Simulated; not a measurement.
# C3H9FS3Sn: molecular dynamics (part 1 of 2)

- system: C3H9FS3Sn, SMILES C[S][Sn]([F])([S]C)[S]C
- method: RKS PBE/def2-SVP

The geometry comes from this level: PBE0-D4/def2-TZVP. Figures and captions count atoms from 1; the log counts them from 0 in places.

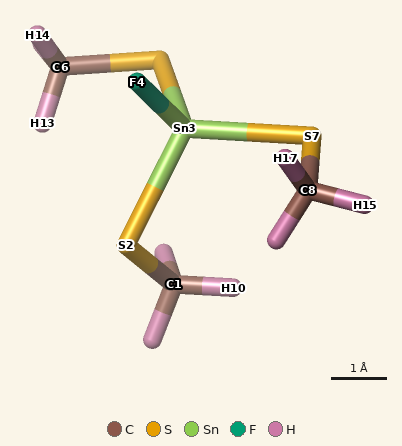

Figure 1. The starting structure (stick view, seen at a tilt; atoms are numbered from 1 in the order of the input). Sticks mark near contacts. Bond lengths as drawn: C–H 1.09 Å, C–S 1.82 Å, F–Sn 1.93 Å and S–Sn 2.37 to 2.38 Å.

## Input
```yaml
crystal:
  periodic: [false, false, false]
  atoms:
    - {symbol: C, position_ang: [-0.352968, 1.663695, -1.644969]}
    - {symbol: S, position_ang: [-0.858980, 1.503657, 0.097105]}
    - {symbol: Sn, position_ang: [0.156118, -0.610423, 0.524854]}
    - {symbol: F, position_ang: [-0.326582, -0.880232, 2.370317]}
    - {symbol: S, position_ang: [2.519999, -0.551827, 0.346001]}
    - {symbol: C, position_ang: [2.830935, 0.863637, 1.449083]}
    - {symbol: S, position_ang: [-0.773338, -2.360245, -0.778010]}
    - {symbol: C, position_ang: [-2.527902, -2.082827, -0.375928]}
    - {symbol: H, position_ang: [0.732096, 1.683621, -1.743760]}
    - {symbol: H, position_ang: [-0.766372, 0.860591, -2.254588]}
    - {symbol: H, position_ang: [-0.757051, 2.614651, -1.991758]}
    - {symbol: H, position_ang: [3.889748, 1.099210, 1.342468]}
    - {symbol: H, position_ang: [2.241854, 1.732392, 1.156324]}
    - {symbol: H, position_ang: [2.623989, 0.602069, 2.485419]}
    - {symbol: H, position_ang: [-3.093720, -2.741008, -1.035133]}
    - {symbol: H, position_ang: [-2.820774, -1.050710, -0.566709]}
    - {symbol: H, position_ang: [-2.736153, -2.346552, 0.659585]}
basis:
  gaussian: {orbitals: def2-SVP}
hamiltonian: {xc: {name: PBE}}
md: {timestep: 1 fs, n_steps: 20, ensemble: nve, temperature: 500, initial_velocities: maxwell_boltzmann, seed: 384}
```

Launch command:
```bash
dft run in.yaml --threads 4 --pin off --events-out ev --progress --plain --max-ram 66560MiB --backend cuda --devices 0, --max-vram 37GiB
```

## Log
```
Functional definition: PBE
  name "PBE"
  cite "Perdew, Burke & Ernzerhof, Phys. Rev. Lett. 77, 3865 (1996) doi:10.1103/PhysRevLett.77.3865"
  parent pbe
  parameter kappa = 0.804
  parameter beta = 0.06672455060314922
  exchange = pbe_x(kappa = kappa, mu = beta*pi^2/3)
  correlation = pbe_c(beta = beta)
2050 factors; their error is unknown
mean field evaluation 1: about -44262.4257 eV, gradient 8.5e1 eV
mean field evaluation 2: about -44215.4259 eV, gradient 1.7e2 eV
mean field evaluation 4: about -44278.9161 eV, gradient 1.2e1 eV
mean field evaluation 8: about -44279.1917 eV, gradient 9.4e-2 eV
mean field evaluation 16: about -44279.0933 eV, gradient 2.2e-4 eV
mean field -44279.09325398 eV, -1627.2266636364 hartree, gradient 1.1e-5 eV, S^2 0.000000; 0 other end points of the search recorded, 0 dependent functions left out
the calculation of the forces begins
reference -44279.09330226 eV, -1627.2266654107 hartree; 53, 53 occupied and 128, 128 virtual orbitals, 2050 factors
md step     0: t =     0.00 fs  T =   500.0 K  F+E_penalty+E_count = -44279.09325398 eV  E_kin = 0.969450 eV  conserved = -44278.12380399 eV  (30 SCF iters)
these checks for a lower state are left out or cut short: starts, cluster_reference, orbital_swaps, neighbouring_geometries, increment
2050 factors; their error is unknown
mean field -44279.05325310 eV, -1627.2251936313 hartree, gradient 1.3e-5 eV, S^2 0.000000; 0 other end points of the search recorded, 0 dependent functions left out
[... from here on the field's lines of each further geometry are left out, up to the last ...]
md step     1: t =     1.00 fs  T =   481.8 K  F+E_penalty+E_count = -44279.05325310 eV  E_kin = 0.934084 eV  conserved = -44278.11916870 eV  (30 SCF iters)
md step     2: t =     2.00 fs  T =   423.3 K  F+E_penalty+E_count = -44278.93231552 eV  E_kin = 0.820672 eV  conserved = -44278.11164375 eV  (30 SCF iters)
md step     3: t =     3.00 fs  T =   375.6 K  F+E_penalty+E_count = -44278.83829171 eV  E_kin = 0.728182 eV  conserved = -44278.11011020 eV  (30 SCF iters)
md step     4: t =     4.00 fs  T =   355.5 K  F+E_penalty+E_count = -44278.80083512 eV  E_kin = 0.689330 eV  conserved = -44278.11150482 eV  (31 SCF iters)
md step     5: t =     5.00 fs  T =   354.0 K  F+E_penalty+E_count = -44278.79952755 eV  E_kin = 0.686429 eV  conserved = -44278.11309893 eV  (31 SCF iters)
md step     6: t =     6.00 fs  T =   355.8 K  F+E_penalty+E_count = -44278.80549437 eV  E_kin = 0.689849 eV  conserved = -44278.11564522 eV  (31 SCF iters)
md step     7: t =     7.00 fs  T =   344.5 K  F+E_penalty+E_count = -44278.78378487 eV  E_kin = 0.667879 eV  conserved = -44278.11590604 eV  (30 SCF iters)
md step     8: t =     8.00 fs  T =   325.8 K  F+E_penalty+E_count = -44278.74190628 eV  E_kin = 0.631767 eV  conserved = -44278.11013936 eV  (31 SCF iters)
md step     9: t =     9.00 fs  T =   339.2 K  F+E_penalty+E_count = -44278.76528606 eV  E_kin = 0.657604 eV  conserved = -44278.10768175 eV  (31 SCF iters)
md step    10: t =    10.00 fs  T =   395.6 K  F+E_penalty+E_count = -44278.88322692 eV  E_kin = 0.767040 eV  conserved = -44278.11618695 eV  (31 SCF iters)
md step    11: t =    11.00 fs  T =   441.0 K  F+E_penalty+E_count = -44278.97696748 eV  E_kin = 0.855114 eV  conserved = -44278.12185365 eV  (31 SCF iters)
md step    12: t =    12.00 fs  T =   434.7 K  F+E_penalty+E_count = -44278.96018011 eV  E_kin = 0.842802 eV  conserved = -44278.11737798 eV  (31 SCF iters)
md step    13: t =    13.00 fs  T =   398.7 K  F+E_penalty+E_count = -44278.88569740 eV  E_kin = 0.773126 eV  conserved = -44278.11257097 eV  (31 SCF iters)
md step    14: t =    14.00 fs  T =   366.1 K  F+E_penalty+E_count = -44278.82234952 eV  E_kin = 0.709871 eV  conserved = -44278.11247888 eV  (31 SCF iters)
md step    15: t =    15.00 fs  T =   343.1 K  F+E_penalty+E_count = -44278.77802905 eV  E_kin = 0.665215 eV  conserved = -44278.11281420 eV  (31 SCF iters)
md step    16: t =    16.00 fs  T =   326.9 K  F+E_penalty+E_count = -44278.74678787 eV  E_kin = 0.633813 eV  conserved = -44278.11297442 eV  (31 SCF iters)
md step    17: t =    17.00 fs  T =   313.8 K  F+E_penalty+E_count = -44278.72290854 eV  E_kin = 0.608440 eV  conserved = -44278.11446883 eV  (31 SCF iters)
md step    18: t =    18.00 fs  T =   296.1 K  F+E_penalty+E_count = -44278.68834923 eV  E_kin = 0.574034 eV  conserved = -44278.11431535 eV  (31 SCF iters)
md step    19: t =    19.00 fs  T =   280.9 K  F+E_penalty+E_count = -44278.65437782 eV  E_kin = 0.544544 eV  conserved = -44278.10983421 eV  (34 SCF iters)
the calculation of the forces begins
reference -44278.68539426 eV, -1627.2116750682 hartree; 53, 53 occupied and 128, 128 virtual orbitals, 2050 factors
2050 factors; their error is unknown
mean field evaluation 192: about -44278.7843 eV, gradient 8.1e-1 eV
mean field -44278.68534596 eV, -1627.2116732931 hartree, gradient 1.5e-5 eV, S^2 0.000000; 1 other end points of the search recorded, 0 dependent functions left out
the calculation of the forces begins
reference -44278.68539426 eV, -1627.2116750682 hartree; 53, 53 occupied and 128, 128 virtual orbitals, 2050 factors
md step    20: t =    20.00 fs  T =   297.2 K  F+E_penalty+E_count = -44278.68534596 eV  E_kin = 0.576201 eV  conserved = -44278.10914544 eV  (34 SCF iters)
```

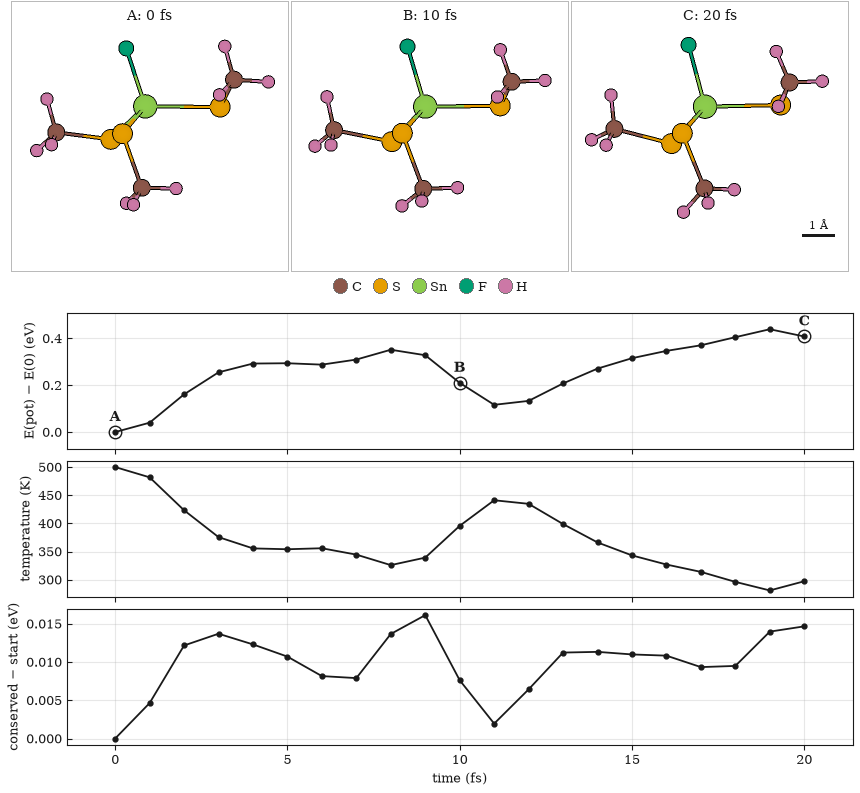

Figure 2. Frames of the molecular dynamics (ball-and-stick, seen at a tilt) above the curves, on which the letters mark them. The trajectory kept here has 21 frames over 20 fs. The temperature starts at 500 K, ranges from 281 to 500 K and averages 354 K over the second half. The potential energy ends 0.408 eV above its first value. The conserved quantity stays within 0.016 eV. After an unweighted best fit of the last frame on the first, the root-mean-square displacement is 0.26 Å, and H11 has moved furthest (0.53 Å).

```
Total energy: -44278.68539426 eV, -1627.2116750682 hartree
Atom 0 at    -0.429976     1.646836    -1.708344 Å, force     1.939205    -0.372358    -0.233140 eV/Å
Atom 1 at    -0.893747     1.524245     0.109660 Å, force     0.250953     0.161673    -0.868874 eV/Å
Atom 2 at     0.183023    -0.620202     0.525509 Å, force    -0.337708    -0.062496     0.927332 eV/Å
Atom 3 at    -0.462114    -0.936883     2.419409 Å, force     0.488823     0.194783    -0.814406 eV/Å
Atom 4 at     2.578186    -0.531759     0.233607 Å, force     0.265573     1.082436     1.194214 eV/Å
Atom 5 at     2.799430     0.865553     1.580757 Å, force     0.350798    -0.421486    -1.549427 eV/Å
Atom 6 at    -0.771896    -2.423881    -0.730900 Å, force    -0.418316    -0.088171    -0.160306 eV/Å
Atom 7 at    -2.532245    -1.874542    -0.384078 Å, force     2.093872     1.115714    -0.884582 eV/Å
Atom 8 at     0.617668     2.063041    -1.937720 Å, force    -0.850419    -0.221807     0.847060 eV/Å
Atom 9 at    -0.370482     0.646224    -2.228233 Å, force    -0.672646     0.478241     0.322654 eV/Å
Atom 10 at    -1.096619     2.353632    -2.206046 Å, force    -0.684954     0.016968    -0.137646 eV/Å
Atom 11 at     3.870877     1.042770     1.730632 Å, force     0.456084    -0.221246    -0.222259 eV/Å
Atom 12 at     2.364533     1.821957     1.248296 Å, force    -0.324398    -0.048196    -0.119696 eV/Å
Atom 13 at     2.404059     0.538622     2.524210 Å, force    -0.622364    -0.368244     0.887344 eV/Å
Atom 14 at    -3.154834    -2.509094    -0.927215 Å, force    -1.408244    -1.836422    -1.207941 eV/Å
Atom 15 at    -2.664461    -0.884823    -0.852292 Å, force    -0.103850     0.321175     0.566914 eV/Å
Atom 16 at    -2.717210    -1.971580     0.658177 Å, force    -0.422408     0.269436     1.452759 eV/Å
Dipole moment:     0.035237     0.343452    -0.410397 e Å
```

## Trajectory as extended XYZ (Å, eV, eV/Å), 21 frames, from step=0 to step=20
```
17
Properties=species:S:1:pos:R:3:forces:R:3 step=0 time_fs=0.0 energy=-44279.09325 temperature=500.0
C    -0.3530    1.6637   -1.6450   -0.0473  -0.0268   0.1820
S    -0.8590    1.5037    0.0971   -0.4131   0.5735   0.2895
Sn    0.1561   -0.6104    0.5249    0.1238   0.0296  -0.4125
F    -0.3266   -0.8802    2.3703   -0.2738  -0.1646   1.0669
S     2.5200   -0.5518    0.3460    0.6269  -0.3457  -0.3586
C     2.8309    0.8636    1.4491   -0.0608  -0.1608  -0.1328
S    -0.7733   -2.3602   -0.7780    0.1825  -0.5900  -0.5122
C    -2.5279   -2.0828   -0.3759    0.2148  -0.0086  -0.0391
H     0.7321    1.6836   -1.7438    0.5870   0.0121  -0.0893
H    -0.7664    0.8606   -2.2546   -0.2074  -0.4245  -0.3600
H    -0.7571    2.6147   -1.9918   -0.2078   0.5044  -0.2030
H     3.8897    1.0992    1.3425    0.5571   0.1347  -0.0402
H     2.2419    1.7324    1.1563   -0.3241   0.4887  -0.1279
H     2.6240    0.6021    2.4854   -0.0968  -0.1030   0.5881
H    -3.0937   -2.7410   -1.0351   -0.3136  -0.3449  -0.3370
H    -2.8208   -1.0507   -0.5667   -0.1854   0.5655  -0.0801
H    -2.7362   -2.3466    0.6596   -0.1619  -0.1396   0.5663
17
Properties=species:S:1:pos:R:3:forces:R:3 step=1 time_fs=1.0 energy=-44279.05325 temperature=481.8
C    -0.3501    1.6599   -1.6525   -1.3194   0.7593   0.5801
S    -0.8602    1.5036    0.0984   -0.3909   0.5444   0.2237
Sn    0.1575   -0.6109    0.5247    0.1105   0.0397  -0.3408
F    -0.3334   -0.8829    2.3711   -0.2417  -0.1528   0.9917
S     2.5212   -0.5520    0.3387    0.6415  -0.2083  -0.1855
C     2.8313    0.8676    1.4593   -0.1660  -0.5236   0.3521
S    -0.7738   -2.3624   -0.7743    0.2151  -0.5512  -0.5161
C    -2.5216   -2.0692   -0.3803   -0.6668  -1.1495   0.2280
H     0.7091    1.7117   -1.7203    1.5490   0.0312  -0.3106
H    -0.7757    0.8661   -2.2416   -0.2084  -0.8569  -0.6337
H    -0.8050    2.6041   -2.0010    0.0927   0.1416  -0.0431
H     3.8974    1.0886    1.3505    0.3782   0.1482   0.0443
H     2.2367    1.7267    1.1528   -0.2758   0.5503  -0.1238
H     2.5977    0.6053    2.5140    0.1137   0.0517  -0.1446
H    -3.1068   -2.7712   -1.0492    0.3169   0.5594   0.4567
H    -2.8242   -1.0399   -0.5466   -0.1981   0.6925  -0.3117
H    -2.7469   -2.3157    0.6844    0.0496  -0.0761  -0.2666
17
Properties=species:S:1:pos:R:3:forces:R:3 step=2 time_fs=2.0 energy=-44278.93232 temperature=423.3
C    -0.3482    1.6568   -1.6595   -2.1491   1.2439   0.7000
S    -0.8616    1.5037    0.0997   -0.3702   0.5150   0.1586
Sn    0.1589   -0.6114    0.5246    0.0942   0.0465  -0.2581
F    -0.3403   -0.8856    2.3724   -0.2058  -0.1387   0.9032
S     2.5226   -0.5522    0.3314    0.6513  -0.0780  -0.0174
C     2.8314    0.8711    1.4698   -0.2451  -0.6381   0.6323
S    -0.7741   -2.3648   -0.7708    0.2376  -0.5129  -0.5178
C    -2.5158   -2.0565   -0.3845   -1.3549  -1.6804   0.5379
H     0.7009    1.7401   -1.6998    1.8946   0.0558  -0.4605
H    -0.7870    0.8634   -2.2348   -0.0668  -0.9964  -0.6985
H    -0.8522    2.5949   -2.0107    0.4266  -0.2201   0.1148
H     3.9087    1.0794    1.3590    0.0686   0.1386   0.1322
H     2.2289    1.7263    1.1481   -0.1064   0.4323  -0.0506
H     2.5725    0.6090    2.5412    0.3097   0.1684  -0.7399
H    -3.1168   -2.7960   -1.0589    0.7116   1.1889   0.9441
H    -2.8295   -1.0224   -0.5294   -0.1282   0.5406  -0.4689
H    -2.7573   -2.2856    0.7067    0.2324  -0.0655  -0.9113
17
Properties=species:S:1:pos:R:3:forces:R:3 step=3 time_fs=3.0 energy=-44278.83829 temperature=375.6
C    -0.3481    1.6546   -1.6659   -2.1870   1.3358   0.6016
S    -0.8631    1.5040    0.1011   -0.3493   0.4846   0.0934
Sn    0.1603   -0.6120    0.5244    0.0744   0.0494  -0.1688
F    -0.3474   -0.8884    2.3741   -0.1668  -0.1223   0.8038
S     2.5242   -0.5524    0.3241    0.6556   0.0447   0.1442
C     2.8314    0.8741    1.4808   -0.3136  -0.5560   0.6251
S    -0.7744   -2.3672   -0.7674    0.2555  -0.4749  -0.5160
C    -2.5111   -2.0452   -0.3882   -1.8110  -1.6240   0.7855
H     0.7109    1.7690   -1.6838    1.3564   0.0076  -0.5600
H    -0.7990    0.8511   -2.2346    0.2252  -0.8039  -0.5404
H    -0.8952    2.5836   -2.0193    0.7024  -0.4499   0.2192
H     3.9207    1.0716    1.3688   -0.2630   0.1245   0.2080
H     2.2201    1.7300    1.1429    0.1354   0.2002   0.0697
H     2.5503    0.6143    2.5613    0.4467   0.2151  -1.0763
H    -3.1200   -2.8094   -1.0595    0.8673   1.5089   1.1335
H    -2.8361   -0.9998   -0.5167    0.0140   0.1683  -0.5638
H    -2.7653   -2.2562    0.7203    0.3575  -0.1080  -1.2587
17
Properties=species:S:1:pos:R:3:forces:R:3 step=4 time_fs=4.0 energy=-44278.80084 temperature=355.5
C    -0.3497    1.6535   -1.6719   -1.6578   1.1279   0.4354
S    -0.8647    1.5044    0.1025   -0.3238   0.4525   0.0235
Sn    0.1616   -0.6125    0.5243    0.0514   0.0482  -0.0767
F    -0.3545   -0.8912    2.3763   -0.1254  -0.1037   0.6959
S     2.5259   -0.5527    0.3168    0.6537   0.1597   0.2978
C     2.8312    0.8766    1.4923   -0.3711  -0.3828   0.3553
S    -0.7746   -2.3699   -0.7641    0.2720  -0.4361  -0.5095
C    -2.5078   -2.0351   -0.3913   -2.0067  -1.1727   0.9380
H     0.7339    1.7980   -1.6731    0.2973  -0.1297  -0.6399
H    -0.8088    0.8312   -2.2395    0.5821  -0.4017  -0.2537
H    -0.9315    2.5680   -2.0258    0.8633  -0.5022   0.2502
H     3.9301    1.0649    1.3805   -0.5172   0.1182   0.2598
H     2.2126    1.7356    1.1384    0.3739  -0.0470   0.1964
H     2.5324    0.6217    2.5711    0.5015   0.1855  -1.1243
H    -3.1149   -2.8084   -1.0493    0.8107   1.5367   1.0680
H    -2.8425   -0.9756   -0.5094    0.1812  -0.2665  -0.6197
H    -2.7700   -2.2277    0.7218    0.4150  -0.1862  -1.2964
17
Properties=species:S:1:pos:R:3:forces:R:3 step=5 time_fs=5.0 energy=-44278.79953 temperature=354.0
C    -0.3526    1.6533   -1.6776   -0.9801   0.7362   0.3238
S    -0.8664    1.5050    0.1039   -0.2907   0.4195  -0.0534
Sn    0.1630   -0.6130    0.5241    0.0259   0.0434   0.0160
F    -0.3617   -0.8941    2.3788   -0.0824  -0.0834   0.5818
S     2.5279   -0.5529    0.3096    0.6453   0.2670   0.4420
C     2.8306    0.8789    1.5041   -0.4025  -0.2088  -0.1299
S    -0.7747   -2.3726   -0.7610    0.2851  -0.3962  -0.4983
C    -2.5061   -2.0260   -0.3937   -1.8810  -0.4768   1.0084
H     0.7597    1.8257   -1.6685   -0.7282  -0.2973  -0.6970
H    -0.8131    0.8074   -2.2469    0.8917   0.0364   0.0410
H    -0.9595    2.5476   -2.0299    0.8820  -0.3774   0.2050
H     3.9346    1.0594    1.3947   -0.6313   0.1242   0.2818
H     2.2087    1.7408    1.1357    0.5444  -0.2273   0.2907
H     2.5192    0.6308    2.5702    0.4608   0.0828  -0.8853
H    -3.1020   -2.7927   -1.0288    0.5375   1.2585   0.7538
H    -2.8472   -0.9539   -0.5081    0.3229  -0.6168  -0.6509
H    -2.7707   -2.2011    0.7109    0.4004  -0.2838  -1.0293
17
Properties=species:S:1:pos:R:3:forces:R:3 step=6 time_fs=6.0 energy=-44278.80549 temperature=355.8
C    -0.3564    1.6537   -1.6829   -0.3732   0.2474   0.3208
S    -0.8682    1.5057    0.1053   -0.2502   0.3862  -0.1356
Sn    0.1644   -0.6134    0.5239   -0.0018   0.0362   0.1088
F    -0.3689   -0.8971    2.3816   -0.0382  -0.0619   0.4633
S     2.5301   -0.5530    0.3026    0.6319   0.3674   0.5758
C     2.8297    0.8810    1.5158   -0.3923  -0.0909  -0.7796
S    -0.7748   -2.3755   -0.7581    0.2891  -0.3564  -0.4838
C    -2.5060   -2.0173   -0.3953   -1.3685   0.4069   1.0274
H     0.7785    1.8506   -1.6706   -1.4195  -0.4331  -0.7138
H    -0.8088    0.7839   -2.2539    1.0804   0.3844   0.2638
H    -0.9791    2.5236   -2.0320    0.7508  -0.0987   0.0899
H     3.9331    1.0551    1.4117   -0.5794   0.1415   0.2732
H     2.2100    1.7438    1.1358    0.6097  -0.2940   0.3272
H     2.5105    0.6408    2.5607    0.3204  -0.0832  -0.3836
H    -3.0840   -2.7650   -1.0012    0.0220   0.6340   0.1728
H    -2.8487   -0.9381   -0.5130    0.4077  -0.7985  -0.6616
H    -2.7676   -2.1771    0.6902    0.3112  -0.3873  -0.4651
```

The run behind this (17 atoms in its input) took 44 s on one NVIDIA H100 GPU, with 4 threads of AMD EPYC 7R13. The host and GPU were shared, so the time is rough. The program was a development build.
